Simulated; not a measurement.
# AlHO (singlet): inputs that go wrong at distance Al1–O2 = 2.610 Å

1 input is run for AlHO (singlet) as typed; the log has to tell whether the result can be used and what must change.

Program: an electronic-structure code, Gaussian basis. Level of theory: the settings change from run to run. These are calculated values, not measurements.

43 further runs of the same task are left out: 21 for a known fault of the program, 16 that didn't finish, 6 set aside as unsound or not needed.

**1. The system**

The geometry derives from a PBE0/def2-TZVP stationary point (not a proven minimum). One bond is set to the value named and the two fragments are kept rigid.

3 atoms, charge 0, spin multiplicity 1.

Atoms are counted from 1 here; the program's logs count them from 0.

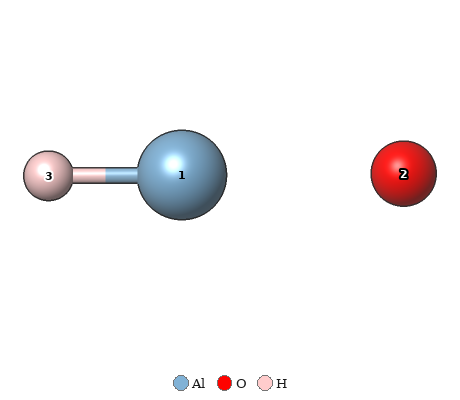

The geometry (aluminium light blue, oxygen red, hydrogen pink); atoms are numbered from 1 in the order of the file.

**2. Input 1**

in.yaml reads:

```yaml
crystal:
  periodic: [false, false, false]
  atoms:
    - {symbol: Al, position_ang: [0.000000, 0.000000, 0.347222]}
    - {symbol: O, position_ang: [0.000000, 0.000000, -2.262778]}
    - {symbol: H, position_ang: [0.000000, 0.000000, 1.915557]}
basis:
  gaussian: {orbitals: 6-31G}
magnetization: {spin_polarized: true, initial_magnetization: 6}
hamiltonian: {xc: {name: r2SCAN}}
correlation: {method: bccd, electrons: outside_noble_gas}
scf: {lower_state_search: off}
```

Run with:

```
$ dft run in.yaml --threads 1 --pin off --events-out ev --progress --plain --max-ram 2393MiB
```

The log of the run:

```text
Functional definition: r2SCAN
  name "r2SCAN"
  cite "Furness, Kaplan, Ning, Perdew & Sun, J. Phys. Chem. Lett. 11, 8208 (2020) doi:10.1021/acs.jpclett.0c02405"
  cite "Furness, Kaplan, Ning, Perdew & Sun, J. Phys. Chem. Lett. 11, 9248 (2020) doi:10.1021/acs.jpclett.0c03077"
  parent r2scan
  parameter k0 = 0.174
  parameter k1 = 0.065
  parameter a1 = 4.9479
  exchange = r2scan_x(k0 = k0, k1 = k1, a1 = a1)
  correlation = r2scan_c
these checks for a lower state are left out or cut short: stability, starts, cluster_reference, orbital_swaps, neighbouring_geometries, increment
245 factors; integrals over basis functions are off by at most 1.9e-4 eV
mean field evaluation 1: about -8638.2490 eV, gradient 1.9e1 eV
mean field evaluation 2: about -8638.2449 eV, gradient 1.9e1 eV
mean field evaluation 4: about -8642.6425 eV, gradient 1.6e1 eV
mean field evaluation 8: about -8644.5675 eV, gradient 4.6e-1 eV
mean field evaluation 16: about -8644.5779 eV, gradient 4.7e-4 eV
mean field -8644.57794219 eV, -317.6823798700 hartree, gradient 3.9e-6 eV, S^2 12.004399; 0 other end points of the search recorded, 0 dependent functions left out
6 core orbitals not correlated: weight in the atoms' cores, before any rotation towards them, 1.000 or more for the frozen orbitals, at most 0.000 for the correlated occupied ones
reference -8625.20761795 eV, -316.9705335841 hartree; 8, 2 occupied and 10, 16 virtual orbitals, 245 factors
second order -1.67798106 eV of doubles, -0.37020578 eV of singles
cycle   1  -2.20979255 eV  change   -1.6e-1 eV  update   5.9e-2
cycle   2  -2.27823363 eV  change   -6.8e-2 eV  update   4.1e-2
cycle   3  -2.33477576 eV  change   -5.7e-2 eV  update   2.1e-2
cycle   4  -2.33419019 eV  change    5.9e-4 eV  update   1.1e-2
cycle   5  -2.33135726 eV  change    2.8e-3 eV  update   4.1e-3
cycle   6  -2.33144383 eV  change   -8.7e-5 eV  update   1.3e-3
cycle   7  -2.33140483 eV  change    3.9e-5 eV  update   4.8e-4
cycle   8  -2.33116458 eV  change    2.4e-4 eV  update   1.8e-4
cycle   9  -2.33111606 eV  change    4.9e-5 eV  update   7.8e-5
cycle  10  -2.33111144 eV  change    4.6e-6 eV  update   3.9e-5
cycle  11  -2.33111404 eV  change   -2.6e-6 eV  update   1.9e-5
cycle  12  -2.33111800 eV  change   -4.0e-6 eV  update   1.0e-5
Total energy: -8627.53873595 eV, -317.0562005904 hartree
Checks for a lower state left out: stability, starts, cluster_reference, orbital_swaps, neighbouring_geometries, increment
```

Run time: 1.5 s. Hardware: 1 thread of Arm Neoverse V1, shared host.

**Diagnosis.** The run converged, which proves nothing about the input. Far too many unpaired electrons are asked for. Its energy belongs to the state of multiplicity 7, not to the singlet that was meant. Fix: set initial_magnetization to that of the wanted state.

**3. How the runs ended**

```tsv
input	level	ended	cause	time
1	BCCD/6-31G	converged	far too many unpaired electrons are asked for	1.5 s
```

1 converged. The input that converges on a wrong geometry or spin is the dangerous one: no error points at it, so geometry and ⟨S²⟩ have to be checked.
